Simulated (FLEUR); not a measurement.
# Collinear magnetic orders of CeAs with FLEUR, part 2 of 3

A self-consistent run ends on one state, which hangs on the start. Several orders of CeAs are started in FLEUR and their energies compared.

FLEUR MaX-R8.1; PBE with U = 6.7 eV, J = 0.7 eV on Ce f; all-electron FLAPW, Dirac cores, scalar-relativistic bands.

So far, largest spin moment in the muffin-tin sphere (μB): step 2 (start 1: ferro +) 1.00.

## Step 3: Order 2, typed as antiferro q=(0,1/2,1/2) +-

Another pattern of signs weighs the neighbour shells otherwise.

This order needs a doubled cell of 4 atoms. The mesh is halved along the doubled vector, so that both cells sample the same points. The k list default-1 (kpts.xml, not shown) is a Γ-centred 6×3×6 mesh.

inp.xml

```
<?xml version="1.0" encoding="UTF-8" standalone="no"?>
<fleurInput fleurInputVersion="0.39">
   <comment>
      CeAs
   </comment>
   <calculationSetup>
      <cutoffs Kmax="3.6" Gmax="10.8" GmaxXC="10.8" numbands="0"/>
      <scfLoop itmax="130" minDistance="0.0001" maxIterBroyd="15" imix="Anderson" alpha="0.05" precondParam="0.0" spinf="2.0" sdNocoIR="T"/>
      <coreElectrons ctail="T" frcor="F" kcrel="0" coretail_lmax="0"/>
      <xcFunctional name="pbe" relativisticCorrections="F"/>
      <magnetism jspins="2"/>
      <soc l_soc="F" theta="0.0" phi="0.0" spav="F"/>
      <expertModes spex="0" secvar="F"/>
      <geometryOptimization l_f="F" forcealpha="1.0" forcemix="BFGS" epsdisp="0.00001" epsforce="0.00001"/>
      <ldaU l_linMix="F" mixParam="0.05" spinf="1.0"/>
   </calculationSetup>
   <cell>
      <bzIntegration valenceElectrons="54.0" mode="hist" fermiSmearingEnergy="0.00183747">
         <kPointListSelection listName="default-1"/>
         <xi:include xmlns:xi="http://www.w3.org/2001/XInclude" href="kpts.xml"> </xi:include>
      </bzIntegration>
      <xi:include xmlns:xi="http://www.w3.org/2001/XInclude" href="sym.xml"> </xi:include>
      <bulkLattice scale="1.0">
         <bravaisMatrix>
            <row-1>    0.0000000000000000     5.7258701575379991     5.7258701575379991</row-1>
            <row-2>   11.4517403150759982     0.0000000000000000    11.4517403150759982</row-2>
            <row-3>   11.4517403150759982     5.7258701575379991     5.7258701575379991</row-3>
         </bravaisMatrix>
      </bulkLattice>
   </cell>
   <atomSpecies>
      <species name="Cerium (Ce1.001" element="Ce" atomicNumber="58">
         <mtSphere radius="2.79" gridPoints="923" logIncrement="0.014"/>
         <atomicCutoffs lmax="10" lnonsphr="8"/>
         <electronConfig flipSpins="F">
            <coreConfig>(1s1/2) (2s1/2) (2p1/2) (2p3/2) (3s1/2) (3p1/2) (3p3/2) (4s1/2) (3d3/2) (3d5/2) (4p1/2) (4p3/2) (4d3/2) (4d5/2)</coreConfig>
            <valenceConfig>(5s1/2) (5p1/2) (5p3/2) (6s1/2) (5d3/2) (5d5/2) (4f5/2) (4f7/2)</valenceConfig>
            <stateOccupation state="(5d3/2)" spinUp="0.2" spinDown="0.2"/>
            <stateOccupation state="(5d5/2)" spinUp="0.3005" spinDown="0.2995"/>
            <stateOccupation state="(4f5/2)" spinUp="0.4285714285714" spinDown="0.0"/>
            <stateOccupation state="(4f7/2)" spinUp="0.5714285714286" spinDown="0.0"/>
         </electronConfig>
         <energyParameters s="6" p="6" d="5" f="4"/>
         <ldaU l="3" U="6.7" J="0.7" l_amf="F"/>
         <lo type="SCLO" l="0" n="5" eDeriv="0"/>
         <lo type="SCLO" l="1" n="5" eDeriv="0"/>
      </species>
      <species name="Cerium (Ce-1.001" element="Ce" atomicNumber="58">
         <mtSphere radius="2.79" gridPoints="923" logIncrement="0.014"/>
         <atomicCutoffs lmax="10" lnonsphr="8"/>
         <electronConfig flipSpins="F">
            <coreConfig>(1s1/2) (2s1/2) (2p1/2) (2p3/2) (3s1/2) (3p1/2) (3p3/2) (4s1/2) (3d3/2) (3d5/2) (4p1/2) (4p3/2) (4d3/2) (4d5/2)</coreConfig>
            <valenceConfig>(5s1/2) (5p1/2) (5p3/2) (6s1/2) (5d3/2) (5d5/2) (4f5/2) (4f7/2)</valenceConfig>
            <stateOccupation state="(5d3/2)" spinUp="0.2" spinDown="0.2"/>
            <stateOccupation state="(5d5/2)" spinUp="0.2995" spinDown="0.3005"/>
            <stateOccupation state="(4f5/2)" spinUp="0.0" spinDown="0.4285714285714"/>
            <stateOccupation state="(4f7/2)" spinUp="0.0" spinDown="0.5714285714286"/>
         </electronConfig>
         <energyParameters s="6" p="6" d="5" f="4"/>
         <ldaU l="3" U="6.7" J="0.7" l_amf="F"/>
         <lo type="SCLO" l="0" n="5" eDeriv="0"/>
         <lo type="SCLO" l="1" n="5" eDeriv="0"/>
      </species>
      <species name="Arsenic (As)" element="As" atomicNumber="33">
         <mtSphere radius="2.79" gridPoints="923" logIncrement="0.014"/>
         <atomicCutoffs lmax="10" lnonsphr="8"/>
         <electronConfig flipSpins="F">
            <coreConfig>(1s1/2) (2s1/2) (2p1/2) (2p3/2) (3s1/2) (3p1/2) (3p3/2)</coreConfig>
            <valenceConfig>(4s1/2) (3d3/2) (3d5/2) (4p1/2) (4p3/2)</valenceConfig>
            <stateOccupation state="(4p1/2)" spinUp="0.500000" spinDown="0.500000"/>
            <stateOccupation state="(4p3/2)" spinUp="1.000000" spinDown="1.000000"/>
         </electronConfig>
         <energyParameters s="4" p="4" d="3" f="4"/>
      </species>
   </atomSpecies>
   <atomGroups>
      <atomGroup species="Cerium (Ce1.001">
         <relPos label="                   1">.0000000000 .0000000000 .0000000000</relPos>
         <force calculate="T" relaxXYZ="TTT"/>
      </atomGroup>
      <atomGroup species="Cerium (Ce-1.001">
         <relPos label="                   2">.0000000000 1.000/2.000 .0000000000</relPos>
         <force calculate="T" relaxXYZ="TTT"/>
      </atomGroup>
      <atomGroup species="Arsenic (As)">
         <relPos label="                   3">1.000/2.000 .0000000000 1.000/2.000</relPos>
         <force calculate="T" relaxXYZ="TTT"/>
      </atomGroup>
      <atomGroup species="Arsenic (As)">
         <relPos label="                   4">1.000/2.000 1.000/2.000 1.000/2.000</relPos>
         <force calculate="T" relaxXYZ="TTT"/>
      </atomGroup>
   </atomGroups>
   <output dos="F" band="F" slice="F">
      <bandDOS minEnergy="-.5*Htr" maxEnergy="0.5*Htr" sigma="0.015" storeEVData="T"/>
      <plotting iplot="0" polar="F">
         <plot TwoD="T" vec1="  1.0  0.0  0.0" vec2="  0.0  1.0  0.0" vec3="  0.0  0.0  1.0" zero="  0.0  0.0  0.0" file="plot"/>
      </plotting>
      <moessbauerParams electricFieldGradient="F" isomerShift="F" coreHyperfine="F" valenceHyperfine="F"/>
   </output>
</fleurInput>
```

crystal.txt

```
CeAs
&input film=F cartesian=F /
0.00000000000  3.03000000000  3.03000000000
6.06000000000  0.00000000000  6.06000000000
6.06000000000  3.03000000000  3.03000000000
1.8897261246
1.0 1.0 1.0

4
58 0.00000000000  0.00000000000  0.00000000000 : 1.001
58 0.00000000000  0.50000000000  0.00000000000 : -1.001
33 0.50000000000  0.00000000000  0.50000000000
33 0.50000000000  0.50000000000  0.50000000000

&kpt div1=6 div2=3 div3=6 gamma=T /
```

Started as:

```sh
OMP_NUM_THREADS=1 inpgen -f crystal.txt > inpgen.log  # inp.xml is then edited as shown
OMP_NUM_THREADS=1 mpirun -n 4 fleur_MPI > fleur.log
```

The program printed:

```text
[banner, memory and clock lines left out]
Welcome to FLEUR        (www.flapw.de)
      MaX-Release 8.1          (www.max-centre.eu)

 ========== k-point set info ==========
 Selected k-point list: default-1
 k-point list type: mesh
 0 x 0 x 0
 Number of k points: 36

 ------------Calculation Setup---------------------------
 Number of PE/node        :            4
 Number of OMP-threads    :            1
 k-points in parallel     :            4
 pe's per k-point         :            1
 No of k-point loops      :            9
 Eigenvalue solver        :       lapack
 Number of basis functions:          633
 Approximate size of matrices (H+S) per k-point:         0.006 GB
 Iteration:     1   Distance:      17.46192505 me/bohr^3
 Iteration:     2   Distance:      16.54342971 me/bohr^3
 Iteration:     3   Distance:       5.17231925 me/bohr^3
 Iteration:     4   Distance:       1.58965656 me/bohr^3
 Iteration:     5   Distance:       1.31605788 me/bohr^3
 Iteration:     6   Distance:       0.13562645 me/bohr^3
 Iteration:     7   Distance:       0.14434454 me/bohr^3
 Iteration:     8   Distance:       0.04736116 me/bohr^3
 Iteration:     9   Distance:       0.02675082 me/bohr^3
 Iteration:    10   Distance:       0.01367619 me/bohr^3
 Iteration:    11   Distance:       0.00266591 me/bohr^3
 Iteration:    12   Distance:       0.00199501 me/bohr^3
 Iteration:    13   Distance:       0.00031965 me/bohr^3
 Iteration:    14   Distance:       0.00025503 me/bohr^3
 Iteration:    15   Distance:       0.00004972 me/bohr^3

 ********************************************************************
 Run finished successfully
 Stop message:
   all done
 ********************************************************************

--- out.xml (last complete iteration) ---
<iteration numberForCurrentRun="   15" overallNumber="   15">
         [... left out ...]
         <bandgap value="0.0823218044" units="eV"/>
         <sumValenceSingleParticleEnergies value="-23.4890661094" units="Htr"/>
         <FermiEnergy value="0.3091208939" units="Htr"/>
         <valenceDensity>
            <mtCharges spin="1">
               <mtCharge atomType="1" total="5.3098926" s="1.0304513" p="2.8785854" d="0.3721428" f="1.0260881"/>
               <mtCharge atomType="2" total="4.3021092" s="1.0287412" p="2.8735986" d="0.3564435" f="0.0406123"/>
               <mtCharge atomType="3" total="7.3478921" s="0.8340837" p="1.4932178" d="5.0098159" f="0.0075175"/>
               <mtCharge atomType="4" total="7.3401477" s="0.8335901" p="1.4858938" d="5.0098188" f="0.0075446"/>
            </mtCharges>
            <mtCharges spin="2">
               <mtCharge atomType="1" total="4.3021092" s="1.0287412" p="2.8735986" d="0.3564435" f="0.0406123"/>
               <mtCharge atomType="2" total="5.3098926" s="1.0304513" p="2.8785854" d="0.3721428" f="1.0260881"/>
               <mtCharge atomType="3" total="7.3401477" s="0.8335901" p="1.4858938" d="5.0098188" f="0.0075446"/>
               <mtCharge atomType="4" total="7.3478921" s="0.8340837" p="1.4932178" d="5.0098159" f="0.0075175"/>
            </mtCharges>
            <spinDependentCharge spin="1" total="27.0000000" interstitial="2.6999584" mtSpheres="24.3000416"/>
            <spinDependentCharge spin="2" total="27.0000000" interstitial="2.6999584" mtSpheres="24.3000416"/>
            <totalCharge value="54.0000000001"/>
         </valenceDensity>
         [... left out ...]
         <magneticMomentsInMTSpheres units="muBohr">
            <globalMagMoment atomType="1" vec="0.00000   0.00000   1.00779"/>
            <localMagMoment atomType="1" vec="0.00000   0.00000   1.00779"/>
            <globalMagMoment atomType="2" vec="0.00000   0.00000  -1.00779"/>
            <localMagMoment atomType="2" vec="0.00000   0.00000  -1.00779"/>
            <globalMagMoment atomType="3" vec="0.00000   0.00000   0.00774"/>
            <localMagMoment atomType="3" vec="0.00000   0.00000   0.00774"/>
            <globalMagMoment atomType="4" vec="0.00000   0.00000  -0.00774"/>
            <localMagMoment atomType="4" vec="0.00000   0.00000  -0.00774"/>
         </magneticMomentsInMTSpheres>
         [... left out ...]
         <totalEnergy value="   -22253.0873043105" units="Htr">
            <sumOfEigenvalues value="   -13542.9328773334">
               <coreElectrons value="-13519.4438112240"/>
               <valenceElectrons value="-23.4890661094"/>
            </sumOfEigenvalues>
            <densityCoulombPotentialIntegral value="-36422.5880527523"/>
            <densityEffectivePotentialIntegral value="-37190.4300354657"/>
            <chargeDenXCDenIntegral value="-588.5228936201"/>
            <FockExchangeEnergyValence value="0.0000000000"/>
            <FockExchangeEnergyCore value="0.0000000000"/>
         [... left out ...]
            <dftUCorrection value="-0.2117648307"/>
            <tkbTimesEntropy value="0.0001294606"/>
            <freeEnergy value="-22253.0874337711"/>
            <extrapolationTo0K value="-22253.0873690408"/>
         </totalEnergy>
         [... left out ...]
         <ldaUDensityMatrixConvergence>
            <distance spin="1" distance="0.000001"/>
            <distance spin="2" distance="0.000001"/>
         </ldaUDensityMatrixConvergence>
         <densityConvergence units="me/bohr^3">
            <chargeDensity spin="1" distance="0.0000321667"/>
            <chargeDensity spin="2" distance="0.0000321667"/>
            <overallChargeDensity distance="0.0000408198"/>
            <spinDensity distance="0.0000497246"/>
         </densityConvergence>
      </iteration>
```

It took 81 s on 4 MPI ranks of Arm Neoverse V1, shared host; peak memory 0.49 GiB.

Spin moment in the muffin-tin sphere by atom:

```
atom  spin moment in the muffin-tin sphere (μB)
 Ce1                                       1.01
 Ce2                                      -1.01
 As3                                       0.01
 As4                                      -0.01
```

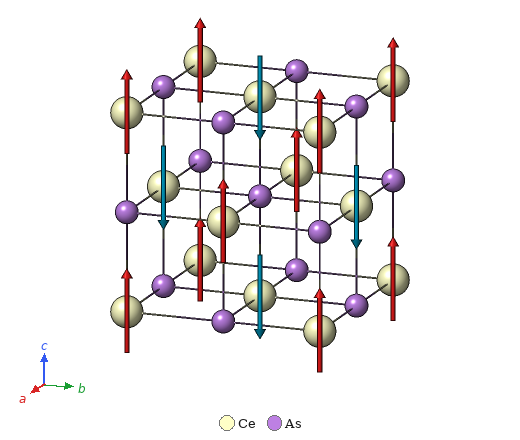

Spin moment in the muffin-tin sphere as arrows, the longest 1.01 μB. Up and down stand for the sign. Arrows give size and sign along the axis of quantisation, drawn up and down the page. The two directions have two colours. Some periodic images of atoms are drawn too.

This step gave:

```
free energy                                                       : -605537.3573 eV
program's band gap on this mesh (in a metal only a level spacing) : 0.08232 eV
magnetization                                                     : 0 μB
final state                                                       : antiferromagnetic
```

It lies 0.429 meV a seeded atom under the first start, and its largest moment is 1.01 μB against 1.00 μB.

## Step 4: Run 3 (antiferro q=(0,0,1/2) +-)

An opposed order shows whether neighbours prefer unlike signs.

The cell is doubled to 4 atoms to hold this order. The mesh is halved along the doubled vector, so that both cells sample the same points. The k list default-1 (kpts.xml, not shown) is a Γ-centred 6×6×3 mesh.

inp.xml, as its differences from that of step 3:

```diff
@@ -25,4 +25,4 @@
             <row-1>    0.0000000000000000     5.7258701575379991     5.7258701575379991</row-1>
-            <row-2>   11.4517403150759982     0.0000000000000000    11.4517403150759982</row-2>
-            <row-3>   11.4517403150759982     5.7258701575379991     5.7258701575379991</row-3>
+            <row-2>    5.7258701575379991     0.0000000000000000     5.7258701575379991</row-2>
+            <row-3>   11.4517403150759982    11.4517403150759982     0.0000000000000000</row-3>
          </bravaisMatrix>
@@ -81,3 +81,3 @@
       <atomGroup species="Cerium (Ce-1.001">
-         <relPos label="                   2">.0000000000 1.000/2.000 .0000000000</relPos>
+         <relPos label="                   2">.0000000000 .0000000000 1.000/2.000</relPos>
          <force calculate="T" relaxXYZ="TTT"/>
@@ -85,7 +85,4 @@
       <atomGroup species="Arsenic (As)">
-         <relPos label="                   3">1.000/2.000 .0000000000 1.000/2.000</relPos>
-         <force calculate="T" relaxXYZ="TTT"/>
-      </atomGroup>
-      <atomGroup species="Arsenic (As)">
-         <relPos label="                   4">1.000/2.000 1.000/2.000 1.000/2.000</relPos>
+         <relPos label="                   3">1.000/2.000 1.000/2.000 1.000/4.000</relPos>
+         <relPos label="                   4">1.000/2.000 1.000/2.000 -1.000/4.000</relPos>
          <force calculate="T" relaxXYZ="TTT"/>
```

crystal.txt

```
CeAs
&input film=F cartesian=F /
0.00000000000  3.03000000000  3.03000000000
3.03000000000  0.00000000000  3.03000000000
6.06000000000  6.06000000000  0.00000000000
1.8897261246
1.0 1.0 1.0

4
58 0.00000000000  0.00000000000  0.00000000000 : 1.001
58 0.00000000000  0.00000000000  0.50000000000 : -1.001
33 0.50000000000  0.50000000000  0.25000000000
33 0.50000000000  0.50000000000  0.75000000000

&kpt div1=6 div2=6 div3=3 gamma=T /
```

The program printed:

```text
[banner, memory and clock lines left out]
Welcome to FLEUR        (www.flapw.de)
      MaX-Release 8.1          (www.max-centre.eu)

 ========== k-point set info ==========
 Selected k-point list: default-1
 k-point list type: mesh
 0 x 0 x 0
 Number of k points: 36

 [... set-up left out ...]
 Iteration:     1   Distance:      17.46200642 me/bohr^3
 Iteration:     2   Distance:      16.54347436 me/bohr^3
 Iteration:     3   Distance:       5.16712947 me/bohr^3
 Iteration:     4   Distance:       1.57585571 me/bohr^3
 Iteration:     5   Distance:       1.31602365 me/bohr^3
[...]
[... left out ...]
            <freeEnergy value="-22253.0874260386"/>
            <extrapolationTo0K value="-22253.0873609670"/>
         </totalEnergy>
         [... left out ...]
         <ldaUDensityMatrixConvergence>
            <distance spin="1" distance="0.000002"/>
            <distance spin="2" distance="0.000002"/>
         </ldaUDensityMatrixConvergence>
         <densityConvergence units="me/bohr^3">
            <chargeDensity spin="1" distance="0.0000572233"/>
            <chargeDensity spin="2" distance="0.0000567905"/>
            <overallChargeDensity distance="0.0000939800"/>
            <spinDensity distance="0.0000645530"/>
         </densityConvergence>
      </iteration>
```

It took 1.7 min on 4 MPI ranks; peak memory 0.52 GiB; 6.8 min of CPU time.

Spin moment in the muffin-tin sphere by atom:

```
atom  spin moment in the muffin-tin sphere (μB)
 Ce1                                       1.01
 Ce2                                      -1.01
 As3                                       0.00
 As4                                       0.00
```

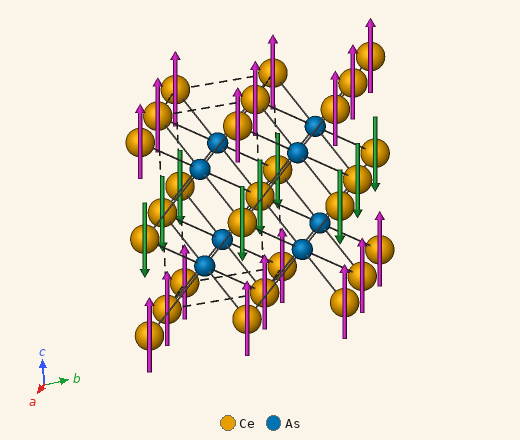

Spin moment in the muffin-tin sphere as arrows, the longest 1.01 μB. Up and down stand for the sign. Arrows give size and sign along the axis of quantisation, drawn up and down the page. The two directions have two colours. Bonds to atoms that aren't drawn are left out. 2×2×1 cells are drawn. Some periodic images of atoms are drawn too.

This step gave:

```
free energy                                                       : -605537.3571 eV
program's band gap on this mesh (in a metal only a level spacing) : 0.08188 eV
magnetization                                                     : 0 μB
final state                                                       : antiferromagnetic
```

It lies 0.324 meV a seeded atom under the first start, and its largest moment is 1.01 μB against 1.00 μB.

(Continued in part 3 of 3.)

[Logs and program files are shortened in this print: banners, set-up blocks, solver, clock and traceback lines can be left out without a mark of their own.]

[Logs are printed without paths, hosts, clocks, repeated set-up lines and the standing remarks that a program may print on its own settings, such as how far it seeks lower states.]

[Hosts, paths, dates, database ids (printed as entryN), source tags and the programs' standing remarks are cut or masked in the printed files.]

[Where a cell is said to come from a database of computed structures, the database is the Materials Project.]
